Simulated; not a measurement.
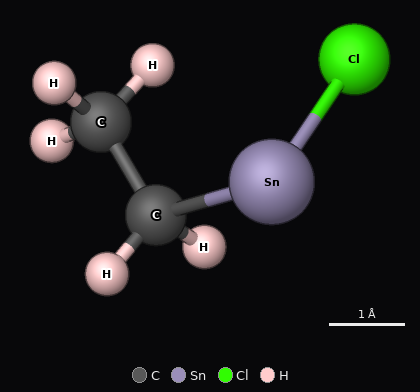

Fig. 1: The structure (ball-and-stick view, seen at a tilt). Sticks mark near contacts. Bond lengths as drawn: Cl–Sn 2.37 Å, C–C 1.53 Å, C–H 1.04 to 1.16 Å and C–Sn 2.27 Å.

Run report: C2H5ClSn, single-point calculation

System: C2H5ClSn, multiplicity 9.
Method: UKS B3LYP5/def2-TZVPD.

Some settings of this run were made unusual or wrong on purpose. The geometry was changed on purpose from one at this level: PBE0-D4/def2-TZVP.

The input
```yaml
crystal:
  periodic: [false, false, false]
  atoms:
    - {symbol: C, position_ang: [-0.370984, 0.916486, 0.043172]}
    - {symbol: C, position_ang: [0.273314, -0.294399, 0.721337]}
    - {symbol: Sn, position_ang: [1.494877, -1.571768, -0.697014]}
    - {symbol: Cl, position_ang: [-0.265292, -1.832761, -2.255093]}
    - {symbol: H, position_ang: [-1.021416, 0.627751, -0.799047]}
    - {symbol: H, position_ang: [-0.964696, 1.436007, 0.724915]}
    - {symbol: H, position_ang: [0.394020, 1.674714, -0.374071]}
    - {symbol: H, position_ang: [0.913108, -0.049270, 1.577523]}
    - {symbol: H, position_ang: [-0.463746, -1.033905, 1.032143]}
basis:
  gaussian: {orbitals: def2-TZVPD, fitting: {mean_field: def2-universal-jkfit}}
magnetization: {spin_polarized: true, initial_magnetization: 8}
hamiltonian: {xc: {name: B3LYP5}, pseudopotentials: {relativity: scalar}}
```

Launch command:
```bash
dft run in.yaml --threads 4 --pin off --events-out ev --progress --plain --max-ram 10444MiB
```

Output
```
Functional definition: B3LYP5
  name "B3LYP5"
  cite "Stephens, Devlin, Chabalowski & Frisch, J. Phys. Chem. 98, 11623 (1994) doi:10.1021/j100096a001"
  cite "Becke, Phys. Rev. A 38, 3098 (1988) doi:10.1103/PhysRevA.38.3098"
  cite "Lee, Yang & Parr, Phys. Rev. B 37, 785 (1988) doi:10.1103/PhysRevB.37.785"
  cite "Vosko, Wilk & Nusair, Can. J. Phys. 58, 1200 (1980) doi:10.1139/p80-159"
  parameter a0 = 0.2
  parameter ax = 0.72
  parameter ac = 0.81
  exchange = (1 - a0 - ax)*slater_x + ax*b88_x + a0*exact_x
  correlation = (1 - ac)*vwn5_c + ac*lyp_c
586 factors; integrals over basis functions are off by at most 4.3e-1 eV
mean field evaluation 1: about -20484.8409 eV, gradient 6.8e1 eV
mean field evaluation 2: about -19750.3658 eV, gradient 3.1e2 eV
mean field evaluation 4: about -20500.6017 eV, gradient 4.5e1 eV
mean field evaluation 8: about -20519.3327 eV, gradient 2.8e0 eV
mean field evaluation 16: about -20519.3988 eV, gradient 2.5e-2 eV
mean field evaluation 32: about -20519.3988 eV, gradient 3.9e-4 eV
mean field evaluation 64: about -20518.9419 eV, gradient 3.4e0 eV
mean field -20519.39883997 eV, -754.0739988209 hartree, gradient 9.3e-6 eV, S^2 20.008636; 9 other end points of the search recorded, 0 dependent functions left out
reference -20519.39907374 eV, -754.0740074119 hartree; 32, 24 occupied and 189, 197 virtual orbitals, 586 factors
Total energy: -20519.39907374 eV, -754.0740074119 hartree
Relativity: scalar
```

Outcome

- outcome: converged
- total energy: −20519.3991 eV
- ⟨S²⟩: 20.009
- SCF solution under orbital rotations: stable
- hardware: 4 threads of Arm Neoverse V1, 23 GiB of memory available, shared host
- wall time: 23 s (CPU time 88 s)
- peak memory: 0.69 GiB

What went wrong

A setting was made wrong on purpose: spin. The run converged all the same; its numbers are those of the faulty input and shouldn't be used.
